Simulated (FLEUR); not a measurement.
# Collinear magnetic orders of CrSe2 with FLEUR

A self-consistent run ends on one state, which hangs on the start. Several orders of CrSe2 are started in FLEUR and their energies compared.

Method: LDA (VWN) with U = 4.4 eV, J = 0.9 eV on Cr d; all-electron FLAPW, Dirac cores, scalar-relativistic bands, in FLEUR MaX-R8.1.

### Step 1. The starting structure

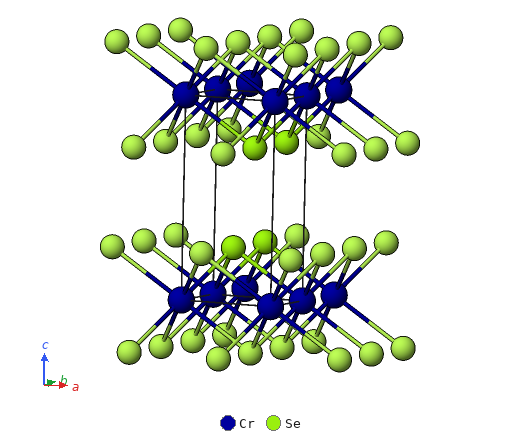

Start, viewed slightly off an axis; chromium blue, selenium green. 1×2×1 cells are drawn. Some periodic images of atoms are drawn too.

As a file:

```
Cr Se
1.0
     3.52807    0.00000    0.00000
    -1.76403    3.05539    0.00000
     0.00000    0.00000    5.77303
Cr Se
1 2
Direct
  0.00000 0.00000 0.00000
  0.66667 0.33333 0.75285
  0.33333 0.66667 0.24715
```

The cell comes from a database of computed structures and need not be the stable phase.

### Step 2. Run 1 (ferro +)

The parallel start is the test of whether parallel moments hold. A Hubbard U acts on the open shell, since semilocal functionals spread its electrons too much.

inpgen writes inp.xml from crystal.txt; cutoffs, mixing, functional, smearing and local orbitals are then set in the file. The k list default-1 (kpts.xml, not shown) is a Γ-centred 8×8×4 mesh; where the ranks do not divide the number of points, some are split in two of half the weight.

File inp.xml:

```
<?xml version="1.0" encoding="UTF-8" standalone="no"?>
<fleurInput fleurInputVersion="0.39">
   <comment>
      CrSe2
   </comment>
   <calculationSetup>
      <cutoffs Kmax="3.6" Gmax="10.8" GmaxXC="10.8" numbands="0"/>
      <scfLoop itmax="130" minDistance="0.0001" maxIterBroyd="15" imix="Anderson" alpha="0.05" precondParam="0.0" spinf="2.0" sdNocoIR="T"/>
      <coreElectrons ctail="T" frcor="F" kcrel="0" coretail_lmax="0"/>
      <xcFunctional name="vwn" relativisticCorrections="F"/>
      <magnetism jspins="2"/>
      <soc l_soc="F" theta="0.0" phi="0.0" spav="F"/>
      <expertModes spex="0" secvar="F"/>
      <geometryOptimization l_f="F" forcealpha="1.0" forcemix="BFGS" epsdisp="0.00001" epsforce="0.00001"/>
      <ldaU l_linMix="F" mixParam="0.05" spinf="1.0"/>
   </calculationSetup>
   <cell>
      <bzIntegration valenceElectrons="46.0" mode="hist" fermiSmearingEnergy="0.00110248">
         <kPointListSelection listName="default-1"/>
         <xi:include xmlns:xi="http://www.w3.org/2001/XInclude" href="kpts.xml"> </xi:include>
      </bzIntegration>
      <xi:include xmlns:xi="http://www.w3.org/2001/XInclude" href="sym.xml"> </xi:include>
      <bulkLattice scale="1.0">
         <bravaisMatrix>
            <row-1>    6.6670781183330181     0.0000000000188973     0.0000000000000000</row-1>
            <row-2>   -3.3335390591665091     5.7738590194852479     0.0000000000000000</row-2>
            <row-3>    0.0000000000000000     0.0000000000000000    10.9094396806507401</row-3>
         </bravaisMatrix>
      </bulkLattice>
   </cell>
   <atomSpecies>
      <species name="Chromium (3.000" element="Cr" atomicNumber="24">
         <mtSphere radius="2.29" gridPoints="757" logIncrement="0.016"/>
         <atomicCutoffs lmax="8" lnonsphr="6"/>
         <electronConfig flipSpins="F">
            <coreConfig>(1s1/2) (2s1/2) (2p1/2) (2p3/2)</coreConfig>
            <valenceConfig>(3s1/2) (3p1/2) (3p3/2) (4s1/2) (3d3/2) (3d5/2)</valenceConfig>
            <stateOccupation state="(4s1/2)" spinUp="0.5" spinDown="0.5"/>
            <stateOccupation state="(3d3/2)" spinUp="1.0" spinDown="1.0"/>
            <stateOccupation state="(3d5/2)" spinUp="3.0" spinDown="0.0"/>
         </electronConfig>
         <energyParameters s="4" p="4" d="3" f="4"/>
         <ldaU l="2" U="4.4" J="0.9" l_amf="F"/>
         <lo type="SCLO" l="0" n="3" eDeriv="0"/>
         <lo type="SCLO" l="1" n="3" eDeriv="0"/>
      </species>
      <species name="Selenium (Se)" element="Se" atomicNumber="34">
         <mtSphere radius="2.29" gridPoints="757" logIncrement="0.016"/>
         <atomicCutoffs lmax="8" lnonsphr="6"/>
         <electronConfig flipSpins="F">
            <coreConfig>(1s1/2) (2s1/2) (2p1/2) (2p3/2) (3s1/2) (3p1/2) (3p3/2)</coreConfig>
            <valenceConfig>(4s1/2) (3d3/2) (3d5/2) (4p1/2) (4p3/2)</valenceConfig>
            <stateOccupation state="(4p1/2)" spinUp="0.666667" spinDown="0.666667"/>
            <stateOccupation state="(4p3/2)" spinUp="1.333333" spinDown="1.333333"/>
         </electronConfig>
         <energyParameters s="4" p="4" d="3" f="4"/>
      </species>
   </atomSpecies>
   <atomGroups>
      <atomGroup species="Chromium (3.000">
         <relPos label="                   1">.0000000000 .0000000000 .0000000000</relPos>
         <force calculate="T" relaxXYZ="TTT"/>
      </atomGroup>
      <atomGroup species="Selenium (Se)">
         <relPos label="                   2">-1.000/3.000 1.000/3.000 -.2471489900</relPos>
         <relPos label="                   3">1.000/3.000 -1.000/3.000 .2471489900</relPos>
         <force calculate="T" relaxXYZ="TTT"/>
      </atomGroup>
   </atomGroups>
   <output dos="F" band="F" slice="F">
      <bandDOS minEnergy="-.5*Htr" maxEnergy="0.5*Htr" sigma="0.015" storeEVData="T"/>
      <plotting iplot="0" polar="F">
         <plot TwoD="T" vec1="  1.0  0.0  0.0" vec2="  0.0  1.0  0.0" vec3="  0.0  0.0  1.0" zero="  0.0  0.0  0.0" file="plot"/>
      </plotting>
      <moessbauerParams electricFieldGradient="F" isomerShift="F" coreHyperfine="F" valenceHyperfine="F"/>
   </output>
</fleurInput>
```

File crystal.txt:

```
CrSe2
&input film=F cartesian=F /
3.52806580358  0.00000000001  0.00000000000
-1.76403290179  3.05539461212  0.00000000000
0.00000000000  0.00000000000  5.77302686280
1.8897261246
1.0 1.0 1.0

3
24 0.00000000000  0.00000000000  0.00000000000 : 3.000
34 0.66666666667  0.33333333333  0.75285101000
34 0.33333333333  0.66666666667  0.24714899000

&kpt div1=8 div2=8 div3=4 gamma=T /
```

Started as:

```
OMP_NUM_THREADS=1 inpgen -f crystal.txt > inpgen.log  # inp.xml is then edited as shown
OMP_NUM_THREADS=1 mpirun -n 4 fleur_MPI > fleur.log
```

The program printed:

```text
Welcome to FLEUR        (www.flapw.de)
      MaX-Release 8.1          (www.max-centre.eu)

 ========== k-point set info ==========
 Selected k-point list: default-1
 k-point list type: mesh
 0 x 0 x 0
 Number of k points: 36

 ------------Calculation Setup---------------------------
 Number of MPI-tasks      :            4
 Number of PE/node        :            4
 Number of OMP-threads    :            1
 k-points in parallel     :            4
 pe's per k-point         :            1
 No of k-point loops      :            9
 Eigenvalue solver        :       lapack
 Number of basis functions:          361
 Approximate size of matrices (H+S) per k-point:         0.002 GB
 --------------------------------------------------------
 no density matrix found ... skipping LDA+U
 Reset of history
 Iteration:     1   Distance:      23.33392400 me/bohr^3
 Iteration:     2   Distance:      19.90407558 me/bohr^3
 Iteration:     3   Distance:      11.64168289 me/bohr^3
 Iteration:     4   Distance:       9.64045948 me/bohr^3
 Iteration:     5   Distance:       8.07675552 me/bohr^3
 Iteration:     6   Distance:       3.32421522 me/bohr^3
 Iteration:     7   Distance:       3.51495248 me/bohr^3
 Iteration:     8   Distance:       2.38556385 me/bohr^3
 Iteration:     9   Distance:       1.05002882 me/bohr^3
 Iteration:    10   Distance:       0.57594940 me/bohr^3
 Iteration:    11   Distance:       0.27938837 me/bohr^3
 Iteration:    12   Distance:       0.09277744 me/bohr^3
 Iteration:    13   Distance:       0.10233845 me/bohr^3
 Iteration:    14   Distance:       0.02746433 me/bohr^3
 Iteration:    15   Distance:       0.02724933 me/bohr^3
 Iteration:    16   Distance:       0.02807682 me/bohr^3
 Iteration:    17   Distance:       0.02687538 me/bohr^3
 Iteration:    18   Distance:       0.00990697 me/bohr^3
 Iteration:    19   Distance:       0.00736068 me/bohr^3
 Iteration:    20   Distance:       0.00265647 me/bohr^3
 Iteration:    21   Distance:       0.00067147 me/bohr^3
 Iteration:    22   Distance:       0.00062063 me/bohr^3
 Iteration:    23   Distance:       0.00028807 me/bohr^3
 Iteration:    24   Distance:       0.00009868 me/bohr^3

 ********************************************************************
 Run finished successfully
 Stop message:
   all done
 ********************************************************************

--- out.xml (last complete iteration) ---
<iteration numberForCurrentRun="   24" overallNumber="   24">
         [... left out ...]
         <bandgap value="0.0431405174" units="eV"/>
         <sumValenceSingleParticleEnergies value="-42.9390322602" units="Htr"/>
         <FermiEnergy value="0.1989833114" units="Htr"/>
         <valenceDensity>
            <mtCharges spin="1">
               <mtCharge atomType="1" total="7.7133826" s="1.1381092" p="3.1300917" d="3.4306097" f="0.0120819"/>
               <mtCharge atomType="2" total="6.9974256" s="0.7845780" p="1.2009082" d="5.0038345" f="0.0060799"/>
            </mtCharges>
            <mtCharges spin="2">
               <mtCharge atomType="1" total="4.8170040" s="1.1107768" p="3.1162043" d="0.5737408" f="0.0133690"/>
               <mtCharge atomType="2" total="7.1769805" s="0.7861258" p="1.3869373" d="5.0008740" f="0.0023575"/>
            </mtCharges>
            <spinDependentCharge spin="1" total="24.3131330" interstitial="2.6048993" mtSpheres="21.7082337"/>
            <spinDependentCharge spin="2" total="21.6868670" interstitial="2.5159019" mtSpheres="19.1709650"/>
            <totalCharge value="46.0000000000"/>
         </valenceDensity>
         [... left out ...]
         <allElectronCharges>
            <spinDependentCharge spin="1" total="47.3131330" interstitial="2.6050191" mtSpheres="44.7081139"/>
            <spinDependentCharge spin="2" total="44.6868669" interstitial="2.5160225" mtSpheres="42.1708445"/>
            <totalCharge value="91.9999999849"/>
         </allElectronCharges>
         <magneticMomentsInMTSpheres units="muBohr">
            <globalMagMoment atomType="1" vec="0.00000   0.00000   2.89638"/>
            <localMagMoment atomType="1" vec="0.00000   0.00000   2.89638"/>
            <globalMagMoment atomType="2" vec="0.00000   0.00000  -0.17955"/>
            <localMagMoment atomType="2" vec="0.00000   0.00000  -0.17955"/>
         </magneticMomentsInMTSpheres>
         <moessbauerParams unitsHFF="kG" unitsIS="e/bohr^3" unitsEFG="Htr/bohr^2">
         </moessbauerParams>
         <totalEnergy value="    -5903.0026709498" units="Htr">
            <sumOfEigenvalues value="    -3419.8239632411">
               <coreElectrons value="-3376.8849309809"/>
               <valenceElectrons value="-42.9390322602"/>
            </sumOfEigenvalues>
            <densityCoulombPotentialIntegral value="-9161.9500229884"/>
            <densityEffectivePotentialIntegral value="-9448.7081655532"/>
            <chargeDenXCDenIntegral value="-216.5143502167"/>
            <FockExchangeEnergyValence value="0.0000000000"/>
            <FockExchangeEnergyCore value="0.0000000000"/>
            <atomTypeDependentContributions atomType="1">
               <electronNucleiInteractionDifferentMTs value="1247.5685694739"/>
               <MadelungTerm value="-9.4421897199"/>
            </atomTypeDependentContributions>
            <atomTypeDependentContributions atomType="2">
               <electronNucleiInteractionDifferentMTs value="5844.0551936129"/>
               <MadelungTerm value="-33.5138184008"/>
            </atomTypeDependentContributions>
            <dftUCorrection value="-0.1822596565"/>
            <tkbTimesEntropy value="0.0000736295"/>
            <freeEnergy value="-5903.0027445794"/>
            <extrapolationTo0K value="-5903.0027077646"/>
         </totalEnergy>
         <ldaUDensityMatrix>
            <densityMatrixFor spin="1" atomType="1" uIndex="1" l="2" U="4.40000000" J="0.90000000">
               (+0.72167,+0.00000) (+0.00000,+0.00000) (+0.00000,+0.00000) (+0.00000,-0.21579) (+0.00000,+0.00000)
               (+0.00000,+0.00000) (+0.55730,+0.00000) (+0.00000,+0.00000) (+0.00000,+0.00000) (+0.00000,+0.21579)
               (+0.00000,+0.00000) (+0.00000,+0.00000) (+0.87267,+0.00000) (+0.00000,+0.00000) (+0.00000,+0.00000)
               (+0.00000,+0.21579) (+0.00000,+0.00000) (+0.00000,+0.00000) (+0.55730,+0.00000) (+0.00000,+0.00000)
               (+0.00000,+0.00000) (+0.00000,-0.21579) (+0.00000,+0.00000) (+0.00000,+0.00000) (+0.72167,+0.00000)
            </densityMatrixFor>
            <densityMatrixFor spin="2" atomType="1" uIndex="1" l="2" U="4.40000000" J="0.90000000">
               (+0.10276,+0.00000) (+0.00000,+0.00000) (+0.00000,+0.00000) (+0.00000,+0.09006) (+0.00000,+0.00000)
               (+0.00000,+0.00000) (+0.16612,+0.00000) (+0.00000,+0.00000) (+0.00000,+0.00000) (+0.00000,-0.09006)
               (+0.00000,+0.00000) (+0.00000,+0.00000) (+0.03599,+0.00000) (+0.00000,+0.00000) (+0.00000,+0.00000)
               (+0.00000,-0.09006) (+0.00000,+0.00000) (+0.00000,+0.00000) (+0.16612,+0.00000) (+0.00000,+0.00000)
               (+0.00000,+0.00000) (+0.00000,+0.09006) (+0.00000,+0.00000) (+0.00000,+0.00000) (+0.10276,+0.00000)
            </densityMatrixFor>
         </ldaUDensityMatrix>
         <ldaUDensityMatrixConvergence>
            <distance spin="1" distance="0.000003"/>
            <distance spin="2" distance="0.000004"/>
         </ldaUDensityMatrixConvergence>
         <densityConvergence units="me/bohr^3">
            <chargeDensity spin="1" distance="0.0000612501"/>
            <chargeDensity spin="2" distance="0.0000465555"/>
            <overallChargeDensity distance="0.0000986756"/>
            <spinDensity distance="0.0000458377"/>
         </densityConvergence>
      </iteration>
```

Run time: 18 s. Hardware: 4 MPI ranks of Intel Xeon 6975P-C (Granite Rapids), shared host; peak memory 0.25 GiB.

Spin moment in the muffin-tin sphere by atom:

| atom | spin moment in the muffin-tin sphere (μB) |
| --- | --- |
| Cr1 | 2.90 |
| Se2 | -0.18 |
| Se3 | -0.18 |

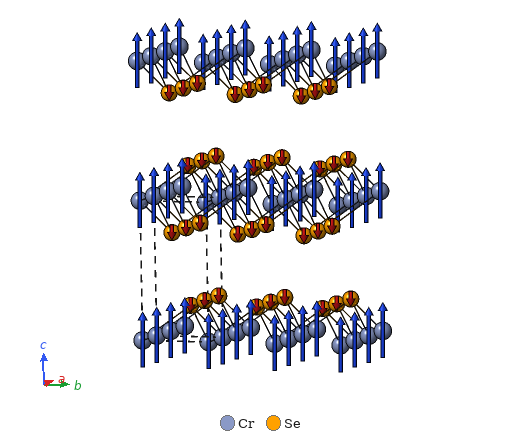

Spin moment in the muffin-tin sphere as arrows, the longest 2.90 μB. Up and down stand for the sign. Arrows give size and sign along the axis of quantisation, drawn up and down the page. Each arrow also spans its atom, so small moments look longer than they are. The two directions have two colours. Bonds to atoms that aren't drawn are left out. 3×3×2 cells are drawn. Some periodic images of atoms are drawn too.

Numbers from this step:

```
free energy                                                       : -160628.8877 eV
program's band gap on this mesh (in a metal only a level spacing) : 0.04314 eV
magnetization                                                     : 2.626 μB
final state                                                       : ferromagnetic, with opposed induced moments
```

After 24 cycles the largest moment stands at 2.90 μB.

[end of part 1 of 3]

[Logs and program files are shortened in this print: banners, set-up blocks, solver, clock and traceback lines can be left out without a mark of their own.]

[Logs are printed without paths, hosts, clocks, repeated set-up lines and the standing remarks that a program may print on its own settings, such as how far it seeks lower states.]

[Hosts, paths, dates, database ids (printed as entryN), source tags and the programs' standing remarks are cut or masked in the printed files.]

[Where a cell is said to come from a database of computed structures, the database is the Materials Project.]
